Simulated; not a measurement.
# C_i (6-fold void) (−3) in a 108-atom cell of SiC (P6_3mc), part 2 of 2

Wanted: the geometry of C_i (6-fold void) at charge −3 in SiC (P6_3mc), and the states that it brings. We take a cell of 108 host atoms with 1 C put in.

Plane-wave PAW DFT, r2SCAN; relaxation and single points of a defect supercell at fixed charge in a uniform background.

So far: The starting structure; Geometry, r2SCAN.

## 2. Geometry, r2SCAN (continued)

Level of this step: plane-wave PAW DFT, r2SCAN; relaxation of all atoms of a defect supercell at fixed charge in a uniform background; PAW set soft_1.

Relaxation path (22 of 25):

```csv
step,energy less that of the first step (eV),largest force component (eV/Å)
1,0.0000,2.7157
2,-3.1226,1.3649
3,-4.4853,0.8637
4,-4.8898,0.3199
6,-4.9385,0.2868
7,-4.9693,0.3532
8,-4.9880,0.4344
9,-5.0112,0.1818
10,-5.0227,0.2303
11,-5.0320,0.3528
12,-5.2397,1.7387
14,-6.1896,1.0280
15,-6.7648,0.9965
16,-7.2163,1.7374
17,-7.7329,1.5326
18,-7.9911,1.2907
19,-8.3641,0.5473
20,-8.3908,0.5511
22,-8.4063,0.0783
23,-8.4071,0.0880
24,-8.4089,0.0144
25,-8.4089,0.0144
```

Relaxation steps 5, 21 were tried and not accepted.

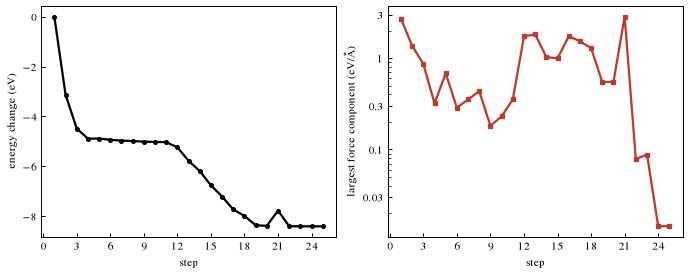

Energy and largest force along the relaxation.

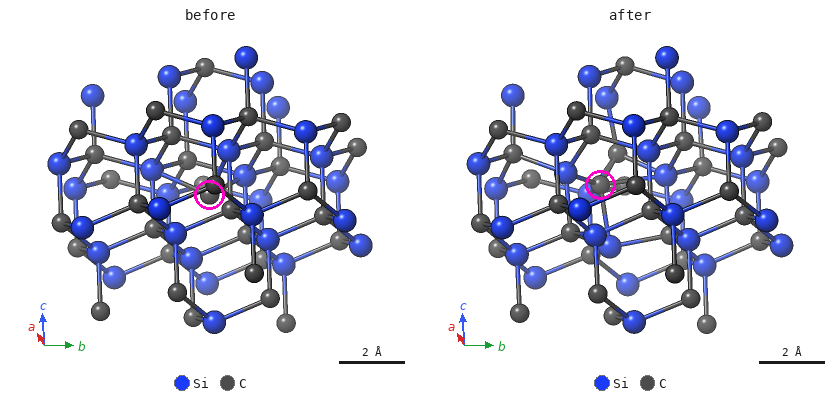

Before and after: the atoms that start within 5 Å of the centre. C109, which moves most, is ringed if it is among them.

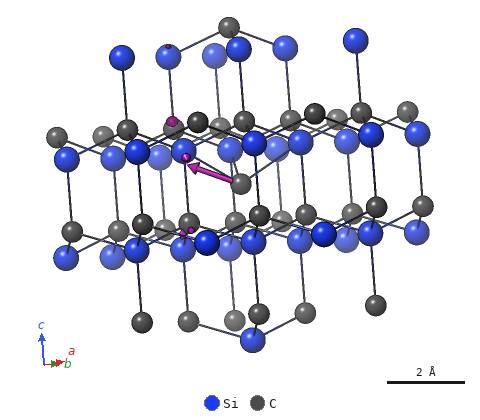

Displacements in the relaxation from the typed sites near the centre, scaled, the mean shift taken out; the longest in the cell stands for 1.77 Å.

The atoms that moved most (Å, from the sites as typed, ahead of the random displacement, the mean shift of all atoms taken out):

```csv
atom,dx,dy,dz,length
C109,-1.192,-1.091,0.713,1.766
C83,-0.417,0.259,0.305,0.577
Si74,0.054,-0.020,0.362,0.367
Si5,0.282,-0.153,-0.173,0.365
C8,0.174,-0.088,-0.167,0.257
Si75,-0.041,0.042,0.116,0.130
C81,-0.042,0.044,0.076,0.097
Si2,0.057,0.000,-0.077,0.095
```

The largest force component ends at 0.0144 eV/Å, within the tolerance of 0.02 eV/Å. The energy fell by 8.41 eV, counted from the randomly displaced start.

Neighbours of C109 at the end:

```csv
atom,distance (Å)
C83,1.472
Si5,1.697
Si74,1.953
Si77,2.021
Si17,2.049
C8,2.409
C80,2.677
C20,2.686
```

Among the bonds that opened: C83–Si5 1.89 to 2.82 Å.

Among the atoms that came to bonding distance: Si77–C109 2.02 Å (from 3.68); C83–C109 1.47 Å (from 2.38).

## 3. Levels and charges at this geometry

Defect states can disperse in a cell of this size, so the energy is taken again at a 2×2×2 shifted mesh, on the relaxed structure. This run also reports how far each state near the gap is spread, and the spin density at the nuclei.

The sampling is now a 2×2×2 shifted mesh.

File qm3_M1.point/input.yaml:

```yaml
crystal:
  checkpoint: "../qm3_M1.relax.run"
  host: checkpoint
total_charge: -3
basis:
  ecutwfc: 500
  xc_grid: 2
hamiltonian:
  xc: r2scan
  pseudopotentials: { kind: paw, paw: { folder: soft_1 } }
kpoints:
  mp_grid: { grid: [2, 2, 2], shift: [0.5, 0.5, 0.5] }
magnetization:
  spin_polarized: true
  initial_magnetization: 1
  spin_locking: { lock_magnetization: hard }
scf:
  occupations: { method: fermi_dirac, width: 0.01 }
  max_iter: 80
output:
  forces: true
  eigenvalues: true
  charged_corrections:
    epsilon: [7.09, 7.09, 7.35]
    static_epsilon: [10.43, 10.43, 10.95]
    defect_position: [0.111111, 0.222222, 0.437048]
  eigenstates: { localisation: true }
  populations: true
  efg: {}
  band_densities: [{ bands: [v1, v1] }, { bands: [c1, c1] }]
  write_density: true
  write_potential: true
  volumetric_format: npy
checkpoint:
  read: "../qm3_M1.relax.run"
  write: "../qm3_M1.point.run"
  compress: false
  write_wavefunctions: false
  write_every: 100000
```

Run with:

```sh
$ dft run input.yaml --threads 4 --pin off --max-ram 15073MiB --backend cpu --events-out ev --progress --plain --runs-dir out
```

Numbers of over 12 decimals in the logs are rounded to 6 here.

Log:

```text
[...]
crystal.checkpoint: the structure is that of <dir>, a `relax` run, at its step 25: its result, under r2scan at a charge of -3 e; 109 atoms read, 0 with a starting moment; crystal.structure_sha256 for this input is
[...]
Crystal: 109 atoms, lattice volume = 1116.095 Å³
Basis set: ecut = 500 eV, 28399 PW (Γ), exchange–correlation on 144×144×240 points (8 copies of the dense FFT grid, shifted against one another)
Bands: 329, of which v1, the nominal top of the filled ones, is band 220 counted from 1 (219 counted from 0)
Symmetry: 1 space group operations
[...]
k-points: 4 of 8 (time reversal used)
[...]
Stability of the state it starts from, as read at its close in the collinear treatment: not read, because the mixer in use, unlike msr1, does not test its closes by its own steps (another_mixer); its run was given moments
Starting moments: Σ|m| = 1 μB on 109 of 109 sites; this step starts from the density that it was given
[...]
SCF iter  11: F=-48341.713385 eV  HF=-48341.713385 eV  |F-HF|=1.19e-9  |Δ(HF+E_count)|=  8.66e-10  Δρ=5.76e-7 (↑5.76e-7 ↓5.69e-7)  dr2=1.17e-8  dr2_τ=4.77e-11  dr2_m=1.77e-10  M=1.000 μB ∫|m|=1.121 μB  ethr=8.79e-12  ⟨swp⟩=8.0  Hψ=12723  notcnv=0
SCF 1 converged in 11 iterations: F = -48341.713385 eV  dr2 = 1.17e-8
[...]
this state was not tested for a lower state beside it, because the mixer in use, unlike msr1, does not test its closes by its own steps (another_mixer; see scf.mixing.algorithm and scf.lower_state_search)
SCF converged after 11 iterations
Magnetization: 1.0000 μB (220.0000 up, 219.0000 down)
Absolute magnetization: 1.1252 μB (∫|ρ↑−ρ↓|, with the PAW one-centre terms)
[...]
Per-site moments (μB) at R_I (Å): [(0.00246958, 0.770039), (0.00154768, 0.744958), (0.00320992, 0.771903), [... 106 left out ...]
Free energy (F): -48341.713385 eV
[...]
Internal energy: -48341.710674 eV  (E = F + TS)
E sigma→0 (E₀):  -48341.712030 eV
Entropy (-TS):   -0.002711 eV (-0.025 meV/atom)
Fermi energy:    12.167934 (↑ 12.202047, ↓ 11.642061) eV
[...]
--- Forces (eV/Å), atoms counted from 1 ---
  atom   1  Si     0.16737942    -0.08228456     0.13576525
  atom   2  Si    -0.08935734    -0.01079523    -0.01038885
  [... 2 atoms left out ...]
  atom   5  Si    -0.07046807     0.03589164    -0.02811078
  [... 2 atoms left out ...]
  atom   8  C      0.19302468    -0.13295411    -0.09357470
  [... 5 atoms left out ...]
  atom  14  Si    -0.01211740     0.02358060    -0.01799781
  [... 2 atoms left out ...]
  atom  17  Si     0.12050957    -0.15037735     0.07855531
  [... 2 atoms left out ...]
  atom  20  C      0.12132368     0.01784091     0.03913135
  [... 2 atoms left out ...]
  atom  23  C      0.00793406     0.00077892     0.03309877
  [... 29 atoms left out ...]
  atom  53  Si    -0.00433754     0.01029924    -0.04398318
  [... 2 atoms left out ...]
  atom  56  C      0.13675864    -0.03168498     0.00631707
  [... 17 atoms left out ...]
  atom  74  Si    -0.01427054    -0.01019296     0.04034009
  [... 34 atoms left out ...]
  atom 109  C     -0.04639406     0.02394405    -0.17341672
  max |Σ_I F_I| component: 1.14e-2 eV/Å
--- PAW observables at the nuclei: V_zz in 10²¹ V/m², potentials from the cell's mean, atoms counted from 1 ---
  [... 8 lines on atoms farther from the defect left out ...]
  atom   5  Si V_zz =    -4.872011   η = 0.1122   by run symmetry: allowed
            electrostatic potential = -1363.173784 V   contact ρ = 12851.272864 e/Å³   contact ρ_s (e/Å³): all electrons +0.060889, valence +0.060045
  [... 4 lines on atoms farther from the defect left out ...]
  atom   8  C  V_zz =    +1.085939   η = 0.9879   by run symmetry: allowed
[...]
atom  14  Si V_zz =    -1.067509   η = 0.5476   by run symmetry: allowed
[...]
atom  17  Si V_zz =    -2.646788   η = 0.6633   by run symmetry: allowed
[...]
atom  20  C  V_zz =    -0.474312   η = 0.8796   by run symmetry: allowed
[...]
atom  23  C  V_zz =    +0.186586   η = 0.4578   by run symmetry: allowed
[...]
atom  53  Si V_zz =    +0.503941   η = 0.6817   by run symmetry: allowed
[...]
atom  56  C  V_zz =    +0.212822   η = 0.0968   by run symmetry: allowed
[...]
atom  74  Si V_zz =    +1.752288   η = 0.5719   by run symmetry: allowed
[...]
atom 109  C  V_zz =    -1.908264   η = 0.5946   by run symmetry: allowed
[...]
F Makov-Payne    = n/a  (the rows are of the electrons' constant alone; dft place-levels tells what screens the charge)
[...]
--- Band table (eV; the first three rows and the last of 8) ---
[...]
[... further k-points left out ...]
--- Löwdin populations: 109 sites ---
  site symbol       q [e]    m [muB]
     0     Si      2.9570     0.0106
     1     Si      2.9379     0.0080
  [... 2 atoms left out ...]
     4     Si      2.9659     0.0073
  [... 2 atoms left out ...]
     7      C      4.9924     0.0039
  [... 5 atoms left out ...]
    13     Si      2.9468     0.0044
  [... 2 atoms left out ...]
    16     Si      2.8612     0.0069
  [... 2 atoms left out ...]
    19      C      5.0172     0.0026
  [... 2 atoms left out ...]
    22      C      4.9775     0.0031
  [... 29 atoms left out ...]
    52     Si      2.9629     0.0092
  [... 2 atoms left out ...]
    55      C      4.9953     0.0021
  [... 17 atoms left out ...]
    73     Si      2.9459     0.0025
  [... 34 atoms left out ...]
   108      C      4.8416     0.0013
  spilling = 0.011051 (of n_electrons = 439.000000)
--- Band densities, each state counted as filled ---
  window                                       electrons  max residual (eV)  cut levels
  bands: [v1, v1]                    1.000000 + 1.000000             2.5e-4           0
  bands: [c1, c1]                    1.000000 + 1.000000             1.8e-4           0
```

The job ended after 8.7 min (4 threads of Arm Neoverse V2, shared host; peak memory 9.1 GiB; 33 min of CPU time).

In the SCF lines HF is the Harris–Foulkes energy and dr2 the Hartree energy of the density residual, in eV; the loop may stop once dr2 is under the threshold and the program's other checks hold. Hψ counts applications of the Hamiltonian.

Under r2SCAN at a 2×2×2 shifted mesh the largest force component on this structure is 0.23 eV/Å, so it isn't at rest in these settings.

States next to the filling edge at the first k-point, on the run's own zero (eigenstates.tsv). The participation number counts the atoms that a state is spread over, of 109; bands count from 0.

```csv
spin,band,energy (eV),occupation,participation,largest share on,share
down,213,9.026,1.00,73.6,C68,0.03
down,214,9.128,1.00,47.6,C8,0.06
down,215,9.321,1.00,36.4,C82,0.10
down,216,9.714,1.00,13.9,C109,0.15
down,217,10.744,1.00,9.4,C109,0.22
down,218,11.082,1.00,9.2,C109,0.27
down,219,12.272,0.00,93.7,Si75,0.02
down,220,12.390,0.00,68.5,Si16,0.03
down,221,12.567,0.00,86.7,Si28,0.02
down,222,12.838,0.00,76.3,Si27,0.03
down,223,12.949,0.00,97.0,Si37,0.02
up,213,9.018,1.00,73.4,C68,0.03
up,214,9.120,1.00,47.6,C8,0.06
up,215,9.315,1.00,36.7,C82,0.10
up,216,9.705,1.00,14.0,C109,0.15
up,217,10.734,1.00,9.4,C109,0.22
up,218,11.074,1.00,9.4,C109,0.27
up,219,12.223,0.10,93.9,Si75,0.02
up,220,12.343,0.00,67.9,Si16,0.03
up,221,12.515,0.00,86.8,Si28,0.02
up,222,12.797,0.00,76.9,Si27,0.03
up,223,12.903,0.00,96.4,Si37,0.02
```

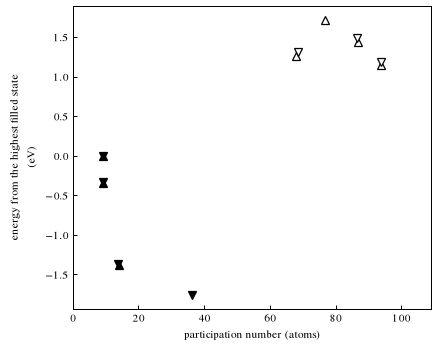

States next to the filling edge at the first k-point: energy against spread. Filled marks are occupied, open marks empty; triangles up and down are the spins.

Valence electrons by atom (Löwdin), nearest atoms first, with the excess over far atoms of the same element, which can also hold differences between inequivalent host sites (the log counts sites from 0):

```csv
atom,distance from the centre (Å),electrons,excess
C109,1.77,4.842,-0.151
Si53,1.98,2.963,-0.002
C56,2.01,4.995,0.002
Si17,2.06,2.861,-0.103
C20,2.09,5.017,0.024
Si5,2.10,2.966,0.001
Si74,2.12,2.946,-0.019
C8,2.18,4.992,0.000
```

The atoms' spheres hold 0.18 of the 1 μB, none over 0.01 μB.

Contact couplings A = (2/3) μ0 ge μB gN μN ρs / (2S h), for each element's most abundant magnetic isotope:

```csv
atom,isotope,distance from the centre (Å),contact spin density (e/Å³),A (MHz)
Si73,29Si,6.75,0.140,-18.4
C33,13C,5.12,0.107,17.9
C21,13C,5.11,0.0968,16.1
C96,13C,8.02,0.0956,15.9
C48,13C,6.75,0.0952,15.9
C84,13C,6.72,0.0951,15.8
C69,13C,6.70,0.0948,15.8
Si85,29Si,7.99,0.116,-15.3
Si37,29Si,6.72,0.115,-15.1
C70,13C,5.84,0.0884,14.7
```

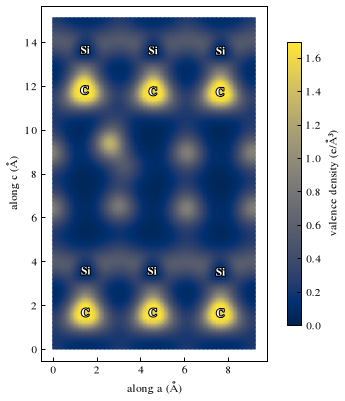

Valence density in the ac plane at fractional y = 0.222, through the centre, with atoms of Si and C within 0.45 Å of it. It is the smooth field of the valence electrons, not physical close to the nuclei.

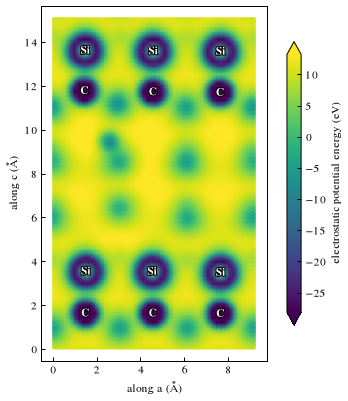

Electrostatic potential energy in the ac plane at fractional y = 0.222, through the centre, with atoms of Si and C within 0.45 Å of it. With pseudopotentials it is smooth inside the atoms' cores, unlike the true potential.

From the caveats of place-levels on the r2SCAN run of this state at a 2×2×2 shifted mesh, each cut to its opening words:

- charge −3 (1 μB): it parts from the run at its places by a charge that spreads by about 1.7 Å along one vector (1.4 Å or more is wide), by its potential at epsilon [7.09, 7.09, [...]
- charge −3 (1 μB): a band-filling correction moves a carrier to the host's band edge, which changes its energy by -0.554 eV
- charge −3 (1 μB): its alignment with the host at atomic sites is doubtful: the mean over the far sites moves by -0.1375 eV from their farther parts to their nearer, more than [...]
- charge −3 (1 μB): the host's ions (past the first shell or, of a walk that freed a part, those that it held) aren't shown at rest: they stand up to 0.142 Å off their sites, 0.46 [...]
- charge −3 (1 μB): the far atoms show a dipole or second moment of the defect's charge, for which the correction takes or leaves out 0.237 eV: further moments aren't read, and [...]
- charge −3 (1 μB): its moments are held at its close (magnetization.spin_locking), by a field of 0.034 eV a Bohr magneton, and its energy and levels are of the state that this [...]
- charge −3 (1 μB): flagged: stability check not made

## 4. Outcome

* charge: −3
* total moment: 1.00 μB, locked in the input
* energy gained in the first finished relaxation of this state as set up: 8.41 eV, from the start as set up
* largest displacement from the places given at the start: 1.77 Å
* neighbours of C109: C 1.47, Si 1.70, Si 1.95, Si 2.02, Si 2.05, C 2.41 Å
* states at the filling edge: filled in part

At charge −3 the cell relaxes by 8.41 eV from its start (a figure that depends in part on that start) in its first finished relaxation; after the last one (r2SCAN) atoms stand up to 1.77 Å from the places given at the start. place-levels (r2SCAN) holds charge −3 at 1 μB, and puts (−2/−3) at 2.37 eV (with band filling) (no change of the lowest state) above the valence top, with a gap of 2.37 eV. The energy fell by 8.409 eV from the randomly displaced start; against the sites as typed, C109 ends farthest off, by 1.77 Å, once the mean shift is taken out. C109 ends 1.77 Å from where it was put, so the defect's name tells the start alone. Against a neutral run at the same places, place-levels reads the difference in charge as wide (1.67 Å where it is widest against the cell, wide from 1.39 Å); the carrier so read can be that of either run. Under r2SCAN at a 2×2×2 shifted mesh, some levels at the filling edge are filled in part, under a smearing of 0.01 eV. Under r2SCAN at a 2×2×2 shifted mesh, the place-levels run that reads this state adds a band-filling term of -0.55 eV, which it does where it finds carriers beyond a band edge of the host. Under r2SCAN the spin or a carrier reads as spread out; as far as it is, those hyperfine couplings shrink as the cell grows and aren't those of a centre alone. Keep in mind: r2SCAN makes the gap too small and tends to spread out bound carriers; force components of up to 0.23 eV/Å remain in a run at the final settings.

[Logs are printed without paths, hosts, clocks, repeated set-up lines and the standing remarks that a program may print on its own settings, such as how far it seeks lower states.]

[Hosts, paths, dates, database ids (printed as entryN), source tags and the programs' standing remarks are cut or masked in the printed files.]

[A defect's name tells the site on which it was built; relaxed atoms can leave that site.]

[For some hosts the program warned that the k-mesh of the response run may be too coarse for force constants and the static dielectric constant; such warnings are not shown here.]
